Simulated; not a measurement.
## From HSE06 to G0W0: Sr2Nb2O7 (Cmc2_1)

Aim: the quasiparticle gap of Sr2Nb2O7 (Cmc2_1), starting from HSE06.

Calculated with the unnamed code; HSE06, then G0W0 on it, plane waves, PAW.

### Step 1. The starting structure

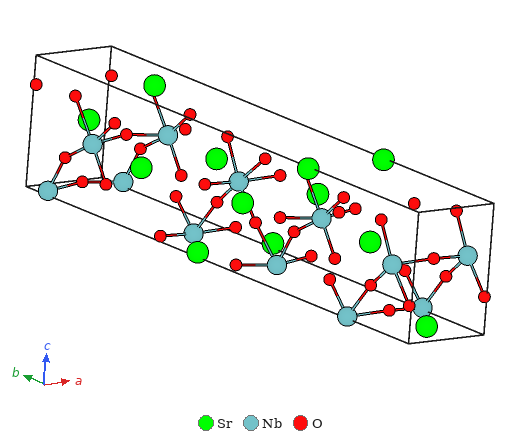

The cell as given, slightly off an axis (strontium green, niobium teal, oxygen red). This picture shows the conventional cell, with its axes. Some periodic images of atoms are drawn too.

Geometry: measured cell, ions relaxed with LDA. The runs that relaxed it are not among those shown. The default PAW set here is soft_2. Its files were made with PBE.

### Step 2. The starting point: HSE06

HSE06 mixes in a quarter of exact exchange at short range.

This step: DFT, HSE06, plane waves, PAW.

Input file input.yaml:

```yaml
crystal:
  lattice:
    - [1.9665, -13.363, 0.0]
    - [1.9665, 13.363, 0.0]
    - [0.0, 0.0, 5.683]
  atoms:
    - { symbol: Sr, position: [0.5521877735, 0.4478122265, 0.5350979701] }
    - { symbol: Sr, position: [0.4478122265, 0.5521877735, 0.0350979701] }
    - { symbol: Sr, position: [0.2884570159, 0.7115429841, 0.4875494494] }
    - { symbol: Sr, position: [0.7115429841, 0.2884570159, 0.9875494494] }
    - { symbol: Nb, position: [0.1606484813, 0.8393515187, 0.5150898079] }
    - { symbol: Nb, position: [0.8393515187, 0.1606484813, 0.0150898079] }
    - { symbol: Nb, position: [0.9434264842, 0.0565735158, 0.5349215033] }
    - { symbol: Nb, position: [0.0565735158, 0.9434264842, 0.0349215033] }
    - { symbol: O, position: [0.0935471133, 0.9064528867, 0.3315407553] }
    - { symbol: O, position: [0.9064528867, 0.0935471133, 0.8315407553] }
    - { symbol: O, position: [0.2020724294, 0.7979275706, 0.2582045411] }
    - { symbol: O, position: [0.7979275706, 0.2020724294, 0.7582045411] }
    - { symbol: O, position: [0.5473132226, 0.4526867774, 0.0581390819] }
    - { symbol: O, position: [0.4526867774, 0.5473132226, 0.5581390819] }
    - { symbol: O, position: [0.9940311537, 0.0059688463, 0.2826369759] }
    - { symbol: O, position: [0.0059688463, 0.9940311537, 0.7826369759] }
    - { symbol: O, position: [0.8925161746, 0.1074838254, 0.3171551388] }
    - { symbol: O, position: [0.1074838254, 0.8925161746, 0.8171551388] }
    - { symbol: O, position: [0.3501854685, 0.6498145315, 0.0412420124] }
    - { symbol: O, position: [0.6498145315, 0.3501854685, 0.5412420124] }
    - { symbol: O, position: [0.7875113644, 0.2124886356, 0.234822764] }
    - { symbol: O, position: [0.2124886356, 0.7875113644, 0.734822764] }
kpoints:
  mp_grid: { grid: [4, 4, 4] }
  band_path:
    path:
      - [0.0, 0.0, 0.0]
      - [-0.5, 0.5, 0.0]
      - [-0.25541402, 0.74458598, 0.0]
      - [0.25541402, 0.25541402, 0.0]
      - [0.0, 0.0, 0.5]
      - [0.25541402, 0.25541402, 0.5]
      - [-0.25541402, 0.74458598, 0.5]
      - [-0.5, 0.5, 0.5]
      - [0.0, 0.5, 0.0]
    npoints: 1
hamiltonian:
  xc: hse06
scf:
  occupations: { method: fixed }
  n_extra_bands: 11
output:
  eigenvalues: true
```

The run is started by

```bash
> dft run input.yaml --threads 24 --pin off --max-ram 82944MiB --backend cuda --events-out ev --progress --plain --runs-dir out --devices 1 --max-vram 78GiB
```

Numbers of over 12 decimals in the logs are rounded to 6 here.

What it wrote:

```text
basis.fft_grid_basis auto: the FFT boxes are laid along the combinations [[1, 1, 0], [0, 1, 0], [0, 0, 1]] of the cell's own vectors, 3.933, 13.507 and 5.683 Å long. The dense box has 27×96×40 points. Along the cell's own vectors, as sized, it would have 96×96×40, 3.56 times as many. Of the 4 symmetry operations that the crystal satisfies within crystal.symmetry.tolerance (time reversal apart; of a slab, those that k [...]
scf.n_extra_bands = 11 over 88 filled bands (N_el = 176.0): the run solves 99 bands
GPUs: using 1 of 1 available (devices: 1).
Engine: dft, aarch64-unknown-linux-gnu
Pseudopotentials: kind: paw
Pseudopotential: Sr, paw, valence charge 10, recommended cutoff 420 eV (normal), Sr.paw
Pseudopotential: Nb, paw, valence charge 13, recommended cutoff 420 eV (normal), Nb.paw
Pseudopotential: O, paw, valence charge 6, recommended cutoff 420 eV (normal), O.paw
Functional definition: HSE06
  parameter a = 0.25
  parameter omega = 0.11/bohr
  exchange = pbe_x - a*pbe_x_sr(omega) + a*exact_x_sr(omega)
  correlation = pbe_c
davidson cushion auto → on  (no smearing: the cushion is to keep the highest requested band from converging to the state above it; pin scf.eigensolver.cushion to override)
[...]
Crystal: 22 atoms, lattice volume = 298.680 Å³
Basis set: ecut = 420 eV, 5889 PW (Γ), FFT grids on a1+a2, a2, a3
Bands: 99, of which v1, the nominal top of the filled ones, is band 88 counted from 1 (87 counted from 0)
Symmetry: 4 space group operations
Space group: Cmc21 (ITA 36), of the structure as read, at distance tolerance 6.7e-5 Å
k-points: 21 of 64 (time reversal used)
Non-local potential: Sr, projectors of the file, l = 0: 3, l = 1: 2, l = 2: 2
Non-local potential: Nb, projectors of the file, l = 0: 3, l = 1: 2, l = 2: 2, l = 3: 1
Non-local potential: O, projectors of the file, l = 0: 2, l = 1: 2, l = 2: 1
PAW form: soft (Blöchl's): semilocal exchange-correlation on the pseudo side does not see the compensation charge
PAW frozen core: Sr, regenerated for the run's functional, and the local potential with it (the file was generated under x = pbe(κ = 0.804, μ = 0.219515), c = pbe(β = 0.066725))
PAW frozen core: Nb, regenerated for the run's functional, and the local potential with it (the file was generated under x = pbe(κ = 0.804, μ = 0.219515), c = pbe(β = 0.066725))
PAW frozen core: O, regenerated for the run's functional, and the local potential with it (the file was generated under x = pbe(κ = 0.804, μ = 0.219515), c = pbe(β = 0.066725))
PAW one-centre angular grid: Sr, 110 points (default); XC on 64 Gauss nodes
PAW one-centre angular grid: Nb, 590 points (default); XC on 64 Gauss nodes
PAW one-centre angular grid: O, 110 points (default); XC on 96 Gauss nodes
Initial density: superposition of atomic densities (neutral atoms: chi_scale 0, normalization atom), corrected by the library's trained network
Initial wavefunctions: pseudopotential atomic-orbital guess
[...]
Functional: x = pbe(κ = 0.804, μ = 0.219515), c = pbe(β = 0.066725), warm-up for x = pbe(κ = 0.804, μ = 0.219515) + 0.25 (exact − pbe) at short range (hse, ω = 0.207870 Å⁻¹), c = pbe(β = 0.066725); HSE06 as pw.x's `hse` composes it (authors' and Libxc's form: `xc: wpbeh`)
SCF iter   1: F=—  HF=-40359.858838 eV  |F-HF|=—  |Δ(HF+E_count)|=         —  Δρ=2.73e-3  dr2=7.60e-2  ethr=1.77e-3  ⟨swp⟩=7.2  Hψ=10340  notcnv=0
preconditioner: auto → none  [insulator: Δε(μ)=2.714 eV  Ē_g=11.519 eV  n_scr=78 (ndim 8)  ℏωp=25.1 eV  f_vac=0.063]
SCF iter   2: F=—  HF=-40359.885045 eV  |F-HF|=—  |Δ(HF+E_count)|=   2.62e-2  Δρ=4.47e-3  dr2=1.76e-1  ethr=4.32e-5  ⟨swp⟩=5.6  Hψ=6561  notcnv=0
[...]
hybrid outer 1: dexx = +1.057e-1 eV, tail = 1.81e-4 eV
[...]
SCF 3 converged in 5 iterations: F = -40376.102304 eV  dr2 = 6.29e-8
hybrid outer 2: dexx = +4.532e-6 eV, tail = 1.76e-7 eV, Δε = 2.78e-3 eV (about 9.41e-5 eV left of the loop's levels)
[...]
Frozen-core exchange: fock
Harris-Foulkes:  -40376.102305 eV  (|F-HF|=4.29e-8)
Internal energy: -40376.102305 eV  (E = F + TS)
E sigma→0 (E₀):  -40376.102305 eV
Fermi energy:    7.426969 eV
--- Per-component energies (eV) ---
  E_band       = -1259.457221
  E_kinetic    = 5044.375207
  E_local      = -12155.454359  (includes V_loc(G=0)·N_el)
  E_nonlocal   = 1910.170390
  E_hartree    = 4100.472572
  E_xc         = -1955.818451
  E_vxc        = -2256.010667  (∫ρ·V_xc dr)
  E_exx        = -512.541757  (= α·E_x^exact, valence–valence)
  E_paw        = -25268.771287  (= ΣΔE_a)
  E_vpaw       = -978.432012  (= ΣTr[D̂ρ^β])
  E_aug_tail   = 0.034008  (compensation charges beyond the density's cutoff)
  E_ewald      = -11535.037041
  E_core_change = -3.531586  (= ΣΔE_core)
  E_smearing   = -0.000000  (= −TS)
  E_closure    = -0.000000  (closes the sum)
  Σ components = -40376.102305   (vs F -40376.102305, Δ=7.28e-12)
--- Band table (eV; the first three rows and the last of 21) ---
  k-point 0: bands = ["-50.3813", "-50.3800", "-50.0770", "-50.0770", "-26.6888", "-26.6689", "-26.2954", "-26.2455", "-25.3049", "-25.2823", "-25.1977", "-25.1684", "-25.1122", "-25.1071", "-24.9951", "-24.9922", "-24.9537", "-24.9471", "-24.7638", "-24.7638", "-11.5757", "-11.4965", "-11.1935", "-11.1254", "-10.8110", "-10.8013", "-10.5493", "-10.4642", "-10.4585", "-10.2814", "-10.0632", "-9.9233", "-9.8876", "-9. [...]
  k-point 1: bands = ["-50.3811", "-50.3802", "-50.0770", "-50.0770", "-26.6903", "-26.6763", "-26.2893", "-26.2540", "-25.2974", "-25.2827", "-25.1909", "-25.1709", "-25.1114", "-25.1078", "-24.9943", "-24.9919", "-24.9513", "-24.9468", "-24.7638", "-24.7637", "-11.6293", "-11.5846", "-11.1718", "-11.1684", "-10.8481", "-10.7548", "-10.6100", "-10.5321", "-10.3074", "-10.1528", "-10.1219", "-10.0336", "-9.8056", "-9 [...]
  k-point 2: bands = ["-50.3806", "-50.3806", "-50.0770", "-50.0770", "-26.6877", "-26.6877", "-26.2729", "-26.2729", "-25.2865", "-25.2865", "-25.1789", "-25.1789", "-25.1096", "-25.1096", "-24.9923", "-24.9923", "-24.9480", "-24.9480", "-24.7637", "-24.7637", "-11.6717", "-11.6717", "-11.1831", "-11.1831", "-10.8068", "-10.8068", "-10.5189", "-10.5189", "-10.3606", "-10.3606", "-9.9094", "-9.9094", "-9.7637", "-9.7 [...]
  k-point 20: bands = ["-50.3806", "-50.3806", "-50.0770", "-50.0770", "-26.6877", "-26.6877", "-26.2729", "-26.2729", "-25.2865", "-25.2865", "-25.1788", "-25.1788", "-25.1096", "-25.1096", "-24.9926", "-24.9926", "-24.9478", "-24.9478", "-24.7637", "-24.7637", "-11.6695", "-11.6695", "-11.1851", "-11.1851", "-10.8157", "-10.8157", "-10.5650", "-10.5650", "-10.2010", "-10.2010", "-10.0718", "-10.0718", "-9.7063", "- [...]
```

Run time: 37 s. Hardware: 1 × NVIDIA GB200 (shared by 2 runs) with 24 threads of Arm Neoverse V2, shared host; peak memory 3.5 GiB; 9 min of CPU time.

This step gave:

```yaml
gap: 4.114 eV
valence_top_at: k = (0.000, 0.500, 0.000)
conduction_bottom_at: Γ
least_direct_gap: 4.216 eV
exact_exchange_fraction: 0.25
```

Over mesh and listed points the gap is 4.114 eV, from k = (0.000, 0.500, 0.000) to k = Γ. The least direct gap found is 4.216 eV, at k = Γ.

[end of part 1 of 2]

[Paths, hosts, dates, memory and timing lines, banners, echoed tables and standing remarks are left out of the program output.]

[Logs are printed without paths, hosts, clocks, repeated set-up lines and the standing remarks that a program may print on its own settings, such as how far it seeks lower states.]

[Runs of the session that timed out or met a known fault of the program may be left out.]

[Cells called generated may have been cut or substituted from an entry of the Crystallography Open Database or the Materials Project.]

[Hosts, paths, dates, database ids (printed as entryN), source tags and the programs' standing remarks are cut or masked in the printed files.]

[Where an RPA ε∞ is given, it is that of the G0W0 mesh and is not shown converged in it. Names of k-points follow the symmetry that the program found, which can be lower than the space group named. Band edges on a path are those of the sampled points; other points can move an edge, and change direct to indirect where valleys lie close.]

[Hybrid gaps are those of their k-mesh and are not shown converged in it.]
